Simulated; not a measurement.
**Ga₂BH (triplet): wB97M-V, B2PLYP, RPA-PBE over a scan of the distance Ga2–Ga3, cc-pVDZ**

How well do these functionals follow the top wave-function level for Ga₂BH (triplet) over a scan of the distance Ga2–Ga3?

Method: cc-pVDZ, all electrons in the functionals, frozen cores in the correlation of double hybrids and RPA; program: unnamed code, Gaussian basis.

Plan: wB97M-V, B2PLYP, RPA-PBE, at 2.143 Å; 2.363 Å; 2.626 Å; 2.856 Å; 3.271 Å; 3.646 Å; 4.298 Å; 4.849 Å; 5.872 Å; 7.239 Å; 8.806 Å (not every functional at every point).

32 further runs of the same task are left out: 2 for a mislabelled method, 24 that didn't finish, 6 set aside as unsound or not needed.

## 1. The system

The geometry derives from a PBE0/def2-TZVP stationary point (not a proven minimum). One bond is set to the value named and the two fragments are kept rigid. No spin-orbit coupling is included. The filled d shell of Ga may be among the frozen orbitals whatever the setting's name suggests; the logs give the count.

4 atoms, charge 0, spin multiplicity 3.

Atoms are counted from 1 here; the program's logs count them from 0.

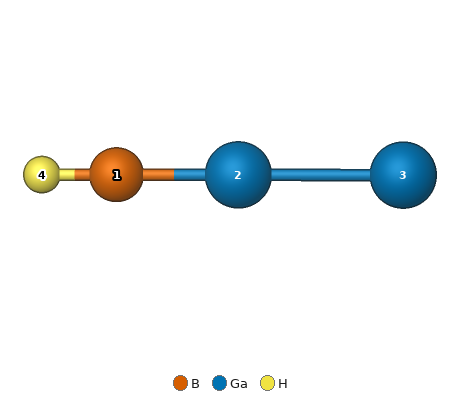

The structure; boron orange, gallium blue, hydrogen yellow; atoms are numbered from 1 in the order of the file.

No dispersion term is added; wB97M-V holds VV10 nonlocal correlation.

The geometry shown and the zero of energy belong to the point 2.626 Å. The yardstick, UCCSDT(Q), and other wave-function levels (R restricted, U unrestricted, valence and pair active spaces) come from earlier runs.

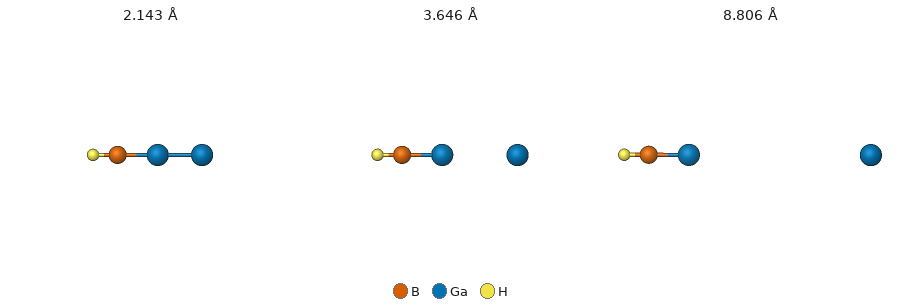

Three points of the scan; sticks are drawn by distance.

## 2. wB97M-V, 2.143 Å

in.yaml reads:

```yaml
crystal:
  periodic: [false, false, false]
  atoms:
    - {symbol: B, position_ang: [0.000000, 0.000000, 1.209110]}
    - {symbol: Ga, position_ang: [0.000000, 0.000000, -0.731874]}
    - {symbol: Ga, position_ang: [0.000000, 0.000000, -2.874874]}
    - {symbol: H, position_ang: [0.000000, 0.000000, 2.397638]}
basis:
  gaussian: {orbitals: cc-pVDZ}
magnetization: {spin_polarized: true, initial_magnetization: 2}
hamiltonian: {xc: {name: wB97M-V}}
output: {orbitals: {seedname: orbitals}}
```

The run is started by

```
$ dft run in.yaml --threads 1 --pin off --events-out ev --progress --plain --max-ram 2393MiB
```

What it wrote, shortened:

```text
Functional definition: wB97M-V
  name "wB97M-V"
  cite "Mardirossian & Head-Gordon, J. Chem. Phys. 144, 214110 (2016) doi:10.1063/1.4952647"
  cite "Becke, J. Chem. Phys. 107, 8554 (1997) doi:10.1063/1.475007"
  cite "Vydrov & Van Voorhis, J. Chem. Phys. 133, 244103 (2010) doi:10.1063/1.3521275"
  # Of w^i u^j: cxij and so on, Table III.
[...]
  gx(w, u) = 1 - cx + cx01*u + cx10*w
  gss(w, u) = css00 + css04*u^4 + css10*w + css20*w^2 + css43*w^4*u^3
  gos(w, u) = cos00 + cos10*w + (cos20 + cos21*u)*w^2 + (cos60 + cos61*u)*w^6
[...]
      + integral(e_c_pw_mod_opposite_spin*gos(b97_w_opposite, b97_u_opposite)) + vv10(b, c)
828 factors; integrals over basis functions are off by at most 8.9e-4 eV
227 factors; integrals over basis functions are off by at most 1.1e-5 eV
[...]
mean field -105436.68885180 eV, -3874.7268477493 hartree, gradient 2.5e-5 eV, S^2 2.003895; 2 other end points of the search recorded, 0 dependent functions left out
reference -105436.68888806 eV, -3874.7268490818 hartree; 35, 33 occupied and 38, 40 virtual orbitals, 828 factors
Total energy: -105436.68888806 eV, -3874.7268490818 hartree
```

Wall time 16 s (1 thread of Intel Xeon Platinum 8488C, shared host); peak memory 0.38 GiB.

From the report: ⟨S²⟩ of the determinant 2.004 (pure triplet: 2.00).

## 3. wB97M-V, 2.363 Å

in.yaml reads:

```yaml
crystal:
  periodic: [false, false, false]
  atoms:
    - {symbol: B, position_ang: [0.000000, 0.000000, 1.264110]}
    - {symbol: Ga, position_ang: [0.000000, 0.000000, -0.676874]}
    - {symbol: Ga, position_ang: [0.000000, 0.000000, -3.039874]}
    - {symbol: H, position_ang: [0.000000, 0.000000, 2.452638]}
basis:
  gaussian: {orbitals: cc-pVDZ}
magnetization: {spin_polarized: true, initial_magnetization: 2}
hamiltonian: {xc: {name: wB97M-V}}
output: {forces: true, orbitals: {seedname: orbitals}}
```

The command is unchanged.

What it wrote:

```text
Functional definition: wB97M-V
  name "wB97M-V"
  cite "Mardirossian & Head-Gordon, J. Chem. Phys. 144, 214110 (2016) doi:10.1063/1.4952647"
  cite "Becke, J. Chem. Phys. 107, 8554 (1997) doi:10.1063/1.475007"
  cite "Vydrov & Van Voorhis, J. Chem. Phys. 133, 244103 (2010) doi:10.1063/1.3521275"
  # Of w^i u^j: cxij and so on, Table III.
  parameter omega = 0.3/bohr
  parameter cx = 0.15
  parameter cx01 = 1.007
  parameter cx10 = 0.259
  parameter css00 = 0.443
  parameter css04 = -1.437
  parameter css10 = -4.535
  parameter css20 = -3.390
  parameter css43 = 4.278
  parameter cos00 = 1.000
  parameter cos10 = 1.358
  parameter cos20 = 2.924
  parameter cos21 = -8.812
  parameter cos60 = -1.390
  parameter cos61 = 9.142
  parameter b = 6.0
  parameter c = 0.01
  gx(w, u) = 1 - cx + cx01*u + cx10*w
  gss(w, u) = css00 + css04*u^4 + css10*w + css20*w^2 + css43*w^4*u^3
  gos(w, u) = cos00 + cos10*w + (cos20 + cos21*u)*w^2 + (cos60 + cos61*u)*w^6
  exchange = spin_sum(e_x_unif_sr(omega)*gx(b97_w, b97_u_x)) + cx*exact_x_sr(omega) + exact_x_lr(omega)
  correlation = spin_sum(e_c_pw_mod_same_spin*gss(b97_w, b97_u_same))
      + integral(e_c_pw_mod_opposite_spin*gos(b97_w_opposite, b97_u_opposite)) + vv10(b, c)
825 factors; integrals over basis functions are off by at most 9.1e-4 eV
228 factors; integrals over basis functions are off by at most 1.2e-5 eV
mean field evaluation 1: about -105435.8637 eV, gradient 1.2e1 eV
mean field evaluation 2: about -105436.3411 eV, gradient 1.1e1 eV
mean field evaluation 4: about -105437.4323 eV, gradient 4.2e-1 eV
mean field evaluation 8: about -105437.4518 eV, gradient 7.3e-2 eV
mean field evaluation 16: about -105437.4520 eV, gradient 5.8e-5 eV
mean field -105437.45200523 eV, -3874.7548931203 hartree, gradient 2.8e-5 eV, S^2 2.004534; 2 other end points of the search recorded, 0 dependent functions left out
the calculation of the forces begins
reference -105437.45204214 eV, -3874.7548944767 hartree; 35, 33 occupied and 38, 40 virtual orbitals, 825 factors
Total energy: -105437.45204214 eV, -3874.7548944767 hartree
Atom 0 at     0.000000     0.000000     1.264110 Å, force    -0.000000    -0.000000    -0.385126 eV/Å
Atom 1 at     0.000000     0.000000    -0.676874 Å, force    -0.000000     0.000000     2.145179 eV/Å
Atom 2 at     0.000000     0.000000    -3.039874 Å, force    -0.000000    -0.000000    -1.915312 eV/Å
Atom 3 at     0.000000     0.000000     2.452638 Å, force     0.000000    -0.000000     0.155259 eV/Å
Dipole moment:    -0.000000     0.000000    -0.181342 e Å
```

Run time: 14 s. Hardware: 1 thread of Intel Xeon Platinum 8488C, shared host; peak memory 0.38 GiB.

From the report: ⟨S²⟩ of the determinant 2.005 (pure triplet: 2.00).

## 4. wB97M-V, 2.626 Å

in.yaml reads:

```yaml
crystal:
  periodic: [false, false, false]
  atoms:
    - {symbol: B, position_ang: [0.000000, 0.000000, 1.329901]}
    - {symbol: Ga, position_ang: [0.000000, 0.000000, -0.611083]}
    - {symbol: Ga, position_ang: [0.000000, 0.000000, -3.237247]}
    - {symbol: H, position_ang: [0.000000, 0.000000, 2.518429]}
basis:
  gaussian: {orbitals: cc-pVDZ}
magnetization: {spin_polarized: true, initial_magnetization: 2}
hamiltonian: {xc: {name: wB97M-V}}
output: {forces: true, orbitals: {seedname: orbitals}}
```

Launched as before.

What it wrote:

```text
Functional definition: wB97M-V
  name "wB97M-V"
  cite "Mardirossian & Head-Gordon, J. Chem. Phys. 144, 214110 (2016) doi:10.1063/1.4952647"
  cite "Becke, J. Chem. Phys. 107, 8554 (1997) doi:10.1063/1.475007"
  cite "Vydrov & Van Voorhis, J. Chem. Phys. 133, 244103 (2010) doi:10.1063/1.3521275"
  # Of w^i u^j: cxij and so on, Table III.
  parameter omega = 0.3/bohr
  parameter cx = 0.15
  parameter cx01 = 1.007
  parameter cx10 = 0.259
  parameter css00 = 0.443
  parameter css04 = -1.437
  parameter css10 = -4.535
  parameter css20 = -3.390
  parameter css43 = 4.278
  parameter cos00 = 1.000
  parameter cos10 = 1.358
  parameter cos20 = 2.924
  parameter cos21 = -8.812
  parameter cos60 = -1.390
  parameter cos61 = 9.142
  parameter b = 6.0
  parameter c = 0.01
  gx(w, u) = 1 - cx + cx01*u + cx10*w
  gss(w, u) = css00 + css04*u^4 + css10*w + css20*w^2 + css43*w^4*u^3
  gos(w, u) = cos00 + cos10*w + (cos20 + cos21*u)*w^2 + (cos60 + cos61*u)*w^6
  exchange = spin_sum(e_x_unif_sr(omega)*gx(b97_w, b97_u_x)) + cx*exact_x_sr(omega) + exact_x_lr(omega)
  correlation = spin_sum(e_c_pw_mod_same_spin*gss(b97_w, b97_u_same))
      + integral(e_c_pw_mod_opposite_spin*gos(b97_w_opposite, b97_u_opposite)) + vv10(b, c)
825 factors; integrals over basis functions are off by at most 9.3e-4 eV
228 factors; integrals over basis functions are off by at most 1.2e-5 eV
mean field evaluation 1: about -105435.5399 eV, gradient 1.4e1 eV
mean field evaluation 2: about -105435.9283 eV, gradient 1.3e1 eV
mean field evaluation 4: about -105437.6371 eV, gradient 4.5e-1 eV
mean field evaluation 8: about -105437.6589 eV, gradient 9.7e-2 eV
mean field evaluation 16: about -105437.6594 eV, gradient 7.6e-5 eV
mean field -105437.65937512 eV, -3874.7625138234 hartree, gradient 2.8e-5 eV, S^2 2.005935; 1 other end points of the search recorded, 0 dependent functions left out
the calculation of the forces begins
reference -105437.65941288 eV, -3874.7625152110 hartree; 35, 33 occupied and 38, 40 virtual orbitals, 825 factors
Total energy: -105437.65941288 eV, -3874.7625152110 hartree
Atom 0 at     0.000000     0.000000     1.329901 Å, force     0.000000    -0.000000    -0.455523 eV/Å
Atom 1 at     0.000000     0.000000    -0.611083 Å, force     0.000000     0.000000     0.225883 eV/Å
Atom 2 at     0.000000     0.000000    -3.237247 Å, force     0.000000    -0.000000     0.071414 eV/Å
Atom 3 at     0.000000     0.000000     2.518429 Å, force    -0.000000    -0.000000     0.158227 eV/Å
Dipole moment:    -0.000000     0.000000    -0.569363 e Å
```

It took 14 s on 1 thread of Intel Xeon Platinum 8488C, shared host; peak memory 0.38 GiB.

From the report: ⟨S²⟩ of the determinant 2.006 (pure triplet: 2.00).

## 5. wB97M-V, 2.856 Å

in.yaml reads:

```yaml
crystal:
  periodic: [false, false, false]
  atoms:
    - {symbol: B, position_ang: [0.000000, 0.000000, 1.387360]}
    - {symbol: Ga, position_ang: [0.000000, 0.000000, -0.553624]}
    - {symbol: Ga, position_ang: [0.000000, 0.000000, -3.409624]}
    - {symbol: H, position_ang: [0.000000, 0.000000, 2.575888]}
basis:
  gaussian: {orbitals: cc-pVDZ}
magnetization: {spin_polarized: true, initial_magnetization: 2}
hamiltonian: {xc: {name: wB97M-V}}
output: {orbitals: {seedname: orbitals}}
```

The command is unchanged.

What it wrote, shortened:

```text
Functional definition: wB97M-V
  name "wB97M-V"
  cite "Mardirossian & Head-Gordon, J. Chem. Phys. 144, 214110 (2016) doi:10.1063/1.4952647"
  cite "Becke, J. Chem. Phys. 107, 8554 (1997) doi:10.1063/1.475007"
  cite "Vydrov & Van Voorhis, J. Chem. Phys. 133, 244103 (2010) doi:10.1063/1.3521275"
  # Of w^i u^j: cxij and so on, Table III.
[...]
  gx(w, u) = 1 - cx + cx01*u + cx10*w
[...]
825 factors; integrals over basis functions are off by at most 9.3e-4 eV
228 factors; integrals over basis functions are off by at most 1.3e-5 eV
[...]
mean field -105437.54046803 eV, -3874.7581440682 hartree, gradient 7.6e-5 eV, S^2 2.008239; 4 other end points of the search recorded, 0 dependent functions left out
reference -105437.54050660 eV, -3874.7581454858 hartree; 35, 33 occupied and 38, 40 virtual orbitals, 825 factors
Total energy: -105437.54050660 eV, -3874.7581454858 hartree
```

Wall time 14 s (1 thread of Intel Xeon Platinum 8488C, shared host); peak memory 0.38 GiB.

From the report: ⟨S²⟩ of the determinant 2.008 (pure triplet: 2.00).

From 2.626 Å: +0.119 eV.

## 6. wB97M-V, 3.271 Å

in.yaml reads:

```yaml
crystal:
  periodic: [false, false, false]
  atoms:
    - {symbol: B, position_ang: [0.000000, 0.000000, 1.491110]}
    - {symbol: Ga, position_ang: [0.000000, 0.000000, -0.449874]}
    - {symbol: Ga, position_ang: [0.000000, 0.000000, -3.720874]}
    - {symbol: H, position_ang: [0.000000, 0.000000, 2.679638]}
basis:
  gaussian: {orbitals: cc-pVDZ}
magnetization: {spin_polarized: true, initial_magnetization: 2}
hamiltonian: {xc: {name: wB97M-V}}
output: {orbitals: {seedname: orbitals}}
```

Same command.

What it wrote, shortened:

```text
Functional definition: wB97M-V
  name "wB97M-V"
  cite "Mardirossian & Head-Gordon, J. Chem. Phys. 144, 214110 (2016) doi:10.1063/1.4952647"
  cite "Becke, J. Chem. Phys. 107, 8554 (1997) doi:10.1063/1.475007"
  cite "Vydrov & Van Voorhis, J. Chem. Phys. 133, 244103 (2010) doi:10.1063/1.3521275"
  # Of w^i u^j: cxij and so on, Table III.
[...]
  gx(w, u) = 1 - cx + cx01*u + cx10*w
[...]
825 factors; integrals over basis functions are off by at most 9.4e-4 eV
229 factors; integrals over basis functions are off by at most 1.4e-5 eV
[...]
mean field -105437.05404654 eV, -3874.7402684082 hartree, gradient 3.3e-5 eV, S^2 2.020698; 4 other end points of the search recorded, 0 dependent functions left out
reference -105437.05408667 eV, -3874.7402698829 hartree; 35, 33 occupied and 38, 40 virtual orbitals, 825 factors
Total energy: -105437.05408667 eV, -3874.7402698829 hartree
```

Run time: 14 s. Hardware: 1 thread of Intel Xeon Platinum 8488C, shared host; peak memory 0.38 GiB.

From the report: ⟨S²⟩ of the determinant 2.021 (pure triplet: 2.00).

From 2.626 Å: +0.605 eV.

## 7. wB97M-V, 3.646 Å

in.yaml reads:

```yaml
crystal:
  periodic: [false, false, false]
  atoms:
    - {symbol: B, position_ang: [0.000000, 0.000000, 1.584860]}
    - {symbol: Ga, position_ang: [0.000000, 0.000000, -0.356124]}
    - {symbol: Ga, position_ang: [0.000000, 0.000000, -4.002124]}
    - {symbol: H, position_ang: [0.000000, 0.000000, 2.773388]}
basis:
  gaussian: {orbitals: cc-pVDZ}
magnetization: {spin_polarized: true, initial_magnetization: 2}
hamiltonian: {xc: {name: wB97M-V}}
output: {orbitals: {seedname: orbitals}}
```

Launched as before.

What it wrote, shortened:

```text
Functional definition: wB97M-V
  name "wB97M-V"
  cite "Mardirossian & Head-Gordon, J. Chem. Phys. 144, 214110 (2016) doi:10.1063/1.4952647"
  cite "Becke, J. Chem. Phys. 107, 8554 (1997) doi:10.1063/1.475007"
  cite "Vydrov & Van Voorhis, J. Chem. Phys. 133, 244103 (2010) doi:10.1063/1.3521275"
  # Of w^i u^j: cxij and so on, Table III.
[...]
  gx(w, u) = 1 - cx + cx01*u + cx10*w
[...]
825 factors; integrals over basis functions are off by at most 9.4e-4 eV
229 factors; integrals over basis functions are off by at most 1.5e-5 eV
[...]
mean field -105436.55138651 eV, -3874.7217959930 hartree, gradient 1.2e-5 eV, S^2 2.090088; 3 other end points of the search recorded, 0 dependent functions left out
reference -105436.55142778 eV, -3874.7217975094 hartree; 35, 33 occupied and 38, 40 virtual orbitals, 825 factors
Total energy: -105436.55142778 eV, -3874.7217975094 hartree
```

It took 18 s on 1 thread of Intel Xeon Platinum 8488C, shared host; peak memory 0.38 GiB.

From the report: ⟨S²⟩ of the determinant 2.090 (pure triplet: 2.00).

From 2.626 Å: +1.108 eV.

[end of part 1 of 3]
